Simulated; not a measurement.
**What a change does: geometry relaxation on HgBr$_{2}$**

System: HgBr$_{2}$ (Cmc2₁, 6 atoms in the cell).
Method of the first run: DFT PBE+D3(BJ), scalar-relativistic, plane waves, PAW, no spin polarisation.

The structure derives from an entry of the Crystallography Open Database. Text and figures count atoms from 1; the logs count them from 0 in places.

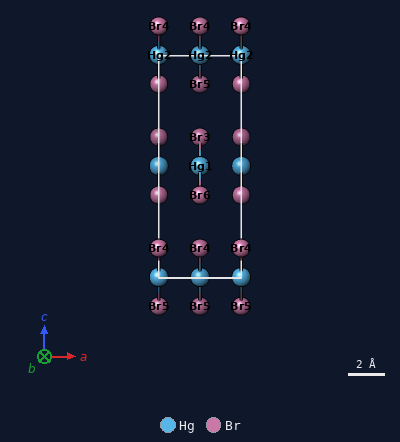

The structure as given in the input (ball-and-stick view of the cell 2 times as large as that of the calculation, set on its symmetry axes, along the b axis; atoms are numbered from 1 in the order of the input). An atom can appear more than once, as a periodic image.

## Input file, the first run
```yaml
crystal:
  lattice:
    - [2.3140000231, -3.4010000339, 0.0]
    - [2.3140000231, 3.4010000339, 0.0]
    - [0.0, 0.0, 12.4760001244]
  atoms:
    - { symbol: Hg, position: [0.8313, 0.1687, 0.4959] }
    - { symbol: Hg, position: [0.1687, 0.8313, 0.9959] }
    - { symbol: Br, position: [0.0994, 0.9006, 0.3654] }
    - { symbol: Br, position: [0.9006, 0.0994, 0.8654] }
    - { symbol: Br, position: [0.4363, 0.5637, 0.1267] }
    - { symbol: Br, position: [0.5637, 0.4363, 0.6267] }
basis:
  ecutwfc: 420
kpoints:
  mp_grid: { grid: [6, 6, 2] }
hamiltonian:
  xc: pbe
  dispersion: d3bj
scf:
  occupations: { method: gaussian, width: 0.02 }
output:
  forces: true
  stress: true
  eigenvalues: true
relax:
  adjacent_minimum: "off"
  f_tol: 0.005
  max_steps: 80
  cell: { stress_tol: 0.05 }
```

Command:
```bash
dft run input.yaml --threads 4 --pin off --max-ram 10240MiB --backend cpu --events-out ev --progress --plain --runs-dir out
```

Hardware: 4 threads of Arm Neoverse V1, 24 GiB of memory available, shared host.

## Output, shortened to warnings, some set-up lines, iterations and results (the first run)
```
Basis set: ecut = 420 eV, 3801 PW (Γ), exchange–correlation on 60×60×180 points (8 copies of the dense FFT grid, shifted against one another)
Symmetry: 4 space group operations
k-points: 26 of 72
Initial density: superposition of atomic densities (neutral atoms: chi_scale 0, normalization atom), corrected by the library's trained network
[...]
SCF iter   1: F=—  HF=-38763.841966 eV  |F-HF|=—  |Δ(HF+E_count)|=         —  Δρ=1.04e-3  dr2=4.26e-3  ethr=1.77e-3  ⟨swp⟩=9.2  Hψ=5118  notcnv=0
SCF iter   2: F=—  HF=-38763.849263 eV  |F-HF|=—  |Δ(HF+E_count)|=   7.30e-3  Δρ=5.18e-4  dr2=5.14e-4  ethr=6.26e-6  ⟨swp⟩=3.2  Hψ=2830  notcnv=0  defer=34
SCF iter   3: F=—  HF=-38763.849301 eV  |F-HF|=—  |Δ(HF+E_count)|=   3.80e-5  Δρ=3.01e-4  dr2=1.34e-4  ethr=7.56e-7  ⟨swp⟩=2.2  Hψ=1643  notcnv=0  defer=34
SCF iter   4: F=—  HF=-38763.849381 eV  |F-HF|=—  |Δ(HF+E_count)|=   8.03e-5  Δρ=4.75e-5  dr2=5.28e-6  ethr=1.97e-7  ⟨swp⟩=2.0  Hψ=1704  notcnv=0  defer=34
SCF iter   5: F=—  HF=-38763.849567 eV  |F-HF|=—  |Δ(HF+E_count)|=   1.86e-4  Δρ=2.31e-5  dr2=2.09e-6  ethr=7.76e-9  ⟨swp⟩=2.2  Hψ=1679  notcnv=0  defer=34
[... 65 lines ...]
SCF iter   3: F=—  HF=-38763.898659 eV  |F-HF|=—  |Δ(HF+E_count)|=   1.95e-4  Δρ=3.63e-6  dr2=6.60e-9  ethr=3.08e-10  ⟨swp⟩=2.0  Hψ=1694  notcnv=0
SCF iter   4: F=—  HF=-38763.898660 eV  |F-HF|=—  |Δ(HF+E_count)|=   6.58e-7  Δρ=6.22e-7  dr2=3.93e-10  ethr=9.71e-12  ⟨swp⟩=2.0  Hψ=1630  notcnv=0
SCF iter   5: F=-38763.898660 eV  HF=-38763.898660 eV  |F-HF|=5.09e-11  |Δ(HF+E_count)|=  4.44e-10  Δρ=1.59e-7  dr2=2.98e-11  ethr=1.00e-12  ⟨swp⟩=5.4  Hψ=4537  notcnv=0
SCF 9 converged in 5 iterations: F = -38763.898660 eV  dr2 = 2.98e-11
relax step   9: F+E_penalty+E_count = -38763.89866001 eV  Δ(F+E_penalty+E_count) = +2.290e-4 eV  max|allowed force component| = 3.874e-3 eV/Å  Δτ_max = 0.0000 Å  P = -0.008 …
basis re-selected at this cell: Δ(F+E_penalty+E_count) = +2.290e-4 eV, ΔP = -0.001 GPa vs the last step (what re-selecting the basis moved, of the pressure what is left beyond the Pulay correction that the steps carried, after the strain that the cell walked since its last selection, with what the …
SCF converged after 5 iterations
Free energy (F): -38763.898660 eV
Harris-Foulkes:  -38763.898660 eV  (|F-HF|=5.09e-11)
Internal energy: -38763.898660 eV  (E = F + TS)
E sigma→0 (E₀):  -38763.898660 eV
Fermi energy:    4.802337 eV
--- Per-component energies (eV) ---
  E_band       = -1195.892349
  E_kinetic    = 1735.659555
  E_local      = -9201.402917  (includes V_loc(G=0)·N_el)
  E_nonlocal   = 428.855725
  E_hartree    = 3851.394936
  E_xc         = -1494.037919
  E_vxc        = -932.612758  (∫ρ·V_xc dr)
  E_paw        = -28876.426542  (= ΣΔE_a)
  E_vpaw       = -929.183460  (= ΣTr[D̂ρ^β])
  E_aug_tail   = 0.001896  (compensation charges beyond the density's cutoff)
  E_ewald      = -5206.429532
  E_disp       = -1.513863  (pairwise vdW)
  E_smearing   = -0.000000  (= −TS)
  E_closure    = 0.000000  (closes the sum)
  Σ components = -38763.898660   (vs F -38763.898660, Δ=0.00e0)
--- Forces (eV/Å), atoms counted from 1 ---
  atom   1  Hg     0.00000000     0.00133498    -0.00007121
  atom   2  Hg    -0.00000000    -0.00133498    -0.00007121
  atom   3  Br    -0.00000000     0.00088715     0.00188254
  atom   4  Br     0.00000000    -0.00088715     0.00188254
  atom   5  Br    -0.00000000     0.00387432    -0.00181188
  atom   6  Br     0.00000000    -0.00387432    -0.00181188
  max |Σ_I F_I| component: 1.09e-6 eV/Å
--- Stress (GPa, compression-positive) ---
        0.000751       0.000000      -0.000000
        0.000000      -0.004962       0.000000
       -0.000000       0.000000      -0.020257
  P = ⅓ Tr σ = -0.0082 GPa (-0.082 kbar)
--- Relaxed structure (8 steps of the walk, 8 accepted, 1 SCFs on fresh bases) ---
  F+E_penalty+E_count = -38763.89866001 eV   max|allowed force component| = 3.874e-3 eV/Å   (the final SCF, on the basis selected at the relaxed cell)
  cell:  # Å, volume = 194.0848 Å³
    - [2.246758695105135, -3.4630909944205746, 0.0]
    - [2.246758695105135, 3.4630909944205746, 0.0]
    - [0.0, 0.0, 12.472147433997014]
  atoms:
[...]
```

The input of the second run differs as follows (lines with − go, lines with + come):
```diff
+  n_extra_bands: 32
```

Predict how the results change.

Both reach the same energy, so the change doesn't alter the result. The SCF takes 55 iterations over all geometry steps against 57. On the same kind of shared host the second run took about 1.5 times as long.

## Output, shortened to warnings, some set-up lines, iterations and results (the second run)
```
Basis set: ecut = 420 eV, 3801 PW (Γ), exchange–correlation on 60×60×180 points (8 copies of the dense FFT grid, shifted against one another)
Symmetry: 4 space group operations
k-points: 26 of 72
Initial density: superposition of atomic densities (neutral atoms: chi_scale 0, normalization atom), corrected by the library's trained network
[...]
SCF iter   1: F=—  HF=-38763.847171 eV  |F-HF|=—  |Δ(HF+E_count)|=         —  Δρ=8.88e-4  dr2=2.33e-3  ethr=1.77e-3  ⟨swp⟩=6.4  Hψ=8433  notcnv=0  defer=426
SCF iter   2: F=—  HF=-38763.849216 eV  |F-HF|=—  |Δ(HF+E_count)|=   2.05e-3  Δρ=4.50e-4  dr2=3.18e-4  ethr=3.43e-6  ⟨swp⟩=3.5  Hψ=3663  notcnv=0  defer=665
SCF iter   3: F=—  HF=-38763.849290 eV  |F-HF|=—  |Δ(HF+E_count)|=   7.43e-5  Δρ=2.46e-4  dr2=5.69e-5  ethr=4.68e-7  ⟨swp⟩=2.2  Hψ=1460  notcnv=0  defer=665
SCF iter   4: F=—  HF=-38763.849564 eV  |F-HF|=—  |Δ(HF+E_count)|=   2.74e-4  Δρ=4.53e-5  dr2=3.84e-6  ethr=8.37e-8  ⟨swp⟩=2.0  Hψ=1721  notcnv=0  defer=665
SCF iter   5: F=—  HF=-38763.849567 eV  |F-HF|=—  |Δ(HF+E_count)|=   3.25e-6  Δρ=1.64e-5  dr2=9.26e-7  ethr=5.65e-9  ⟨swp⟩=2.0  Hψ=1616  notcnv=0  defer=665
[... 63 lines ...]
SCF iter   3: F=—  HF=-38763.898661 eV  |F-HF|=—  |Δ(HF+E_count)|=   1.94e-4  Δρ=2.81e-6  dr2=4.32e-9  ethr=3.00e-10  ⟨swp⟩=2.0  Hψ=2182  notcnv=0
SCF iter   4: F=—  HF=-38763.898661 eV  |F-HF|=—  |Δ(HF+E_count)|=   3.59e-7  Δρ=4.99e-7  dr2=2.68e-10  ethr=6.36e-12  ⟨swp⟩=2.1  Hψ=2348  notcnv=0
SCF iter   5: F=-38763.898661 eV  HF=-38763.898661 eV  |F-HF|=1.09e-10  |Δ(HF+E_count)|=  7.93e-10  Δρ=1.55e-7  dr2=3.62e-11  ethr=1.00e-12  ⟨swp⟩=7.9  Hψ=6683  notcnv=0
SCF 9 converged in 5 iterations: F = -38763.898661 eV  dr2 = 3.62e-11
relax step   9: F+E_penalty+E_count = -38763.89866087 eV  Δ(F+E_penalty+E_count) = +2.292e-4 eV  max|allowed force component| = 3.745e-3 eV/Å  Δτ_max = 0.0000 Å  P = -0.008 …
basis re-selected at this cell: Δ(F+E_penalty+E_count) = +2.292e-4 eV, ΔP = -0.001 GPa vs the last step (what re-selecting the basis moved, of the pressure what is left beyond the Pulay correction that the steps carried, after the strain that the cell walked since its last selection, with what the …
SCF converged after 5 iterations
Free energy (F): -38763.898661 eV
Harris-Foulkes:  -38763.898661 eV  (|F-HF|=1.09e-10)
Internal energy: -38763.898661 eV  (E = F + TS)
E sigma→0 (E₀):  -38763.898661 eV
Fermi energy:    4.802203 eV
--- Per-component energies (eV) ---
  E_band       = -1195.905758
  E_kinetic    = 1735.659724
  E_local      = -9201.324423  (includes V_loc(G=0)·N_el)
  E_nonlocal   = 428.855149
  E_hartree    = 3851.349399
  E_xc         = -1494.038113
  E_vxc        = -932.612965  (∫ρ·V_xc dr)
  E_paw        = -28876.426448  (= ΣΔE_a)
  E_vpaw       = -929.183597  (= ΣTr[D̂ρ^β])
  E_aug_tail   = 0.001896  (compensation charges beyond the density's cutoff)
  E_ewald      = -5206.462007
  E_disp       = -1.513837  (pairwise vdW)
  E_smearing   = -0.000000  (= −TS)
  E_closure    = -0.000000  (closes the sum)
  Σ components = -38763.898661   (vs F -38763.898661, Δ=0.00e0)
--- Forces (eV/Å), atoms counted from 1 ---
  atom   1  Hg     0.00000000     0.00122279    -0.00007601
  atom   2  Hg    -0.00000000    -0.00122279    -0.00007601
  atom   3  Br    -0.00000000     0.00083408     0.00181930
  atom   4  Br     0.00000000    -0.00083408     0.00181930
  atom   5  Br    -0.00000000     0.00374457    -0.00174364
  atom   6  Br     0.00000000    -0.00374457    -0.00174364
  max |Σ_I F_I| component: 6.83e-7 eV/Å
--- Stress (GPa, compression-positive) ---
        0.000646       0.000000      -0.000000
        0.000000      -0.005365       0.000000
       -0.000000       0.000000      -0.019640
  P = ⅓ Tr σ = -0.0081 GPa (-0.081 kbar)
--- Relaxed structure (8 steps of the walk, 8 accepted, 1 SCFs on fresh bases) ---
  F+E_penalty+E_count = -38763.89866087 eV   max|allowed force component| = 3.745e-3 eV/Å   (the final SCF, on the basis selected at the relaxed cell)
  cell:  # Å, volume = 194.0879 Å³
    - [2.2466927573513966, -3.4633029507705912, 0.0]
    - [2.2466927573513966, 3.4633029507705912, 0.0]
    - [0.0, 0.0, 12.471947021436854]
  atoms:
[...]
```

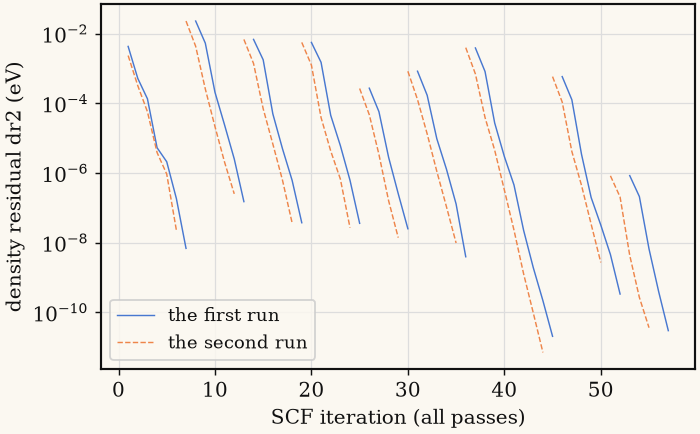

Convergence of the two runs: density residual dr2 against the SCF iteration. A break in a curve parts two SCF passes. The first run takes 57 iterations in all, and the second run takes 55.

## The two runs side by side

| quantity | the first run | the second run |
| --- | --- | --- |
| outcome | converged | converged |
| free energy per atom (eV) | −6460.6498 | −6460.6498 |
| gap on the mesh (eV) | 2.17 | 2.17 |
| pressure (GPa) | −0.01 | −0.01 |
| largest force (eV/Å) | 0.004 | 0.004 |
| SCF iterations | 57 | 55 |
| irreducible k-points | 26 | 26 |
| wall time (shared host) | 48 s | 73 s |

For both runs: Spin–orbit coupling is left out, which matters for Hg.
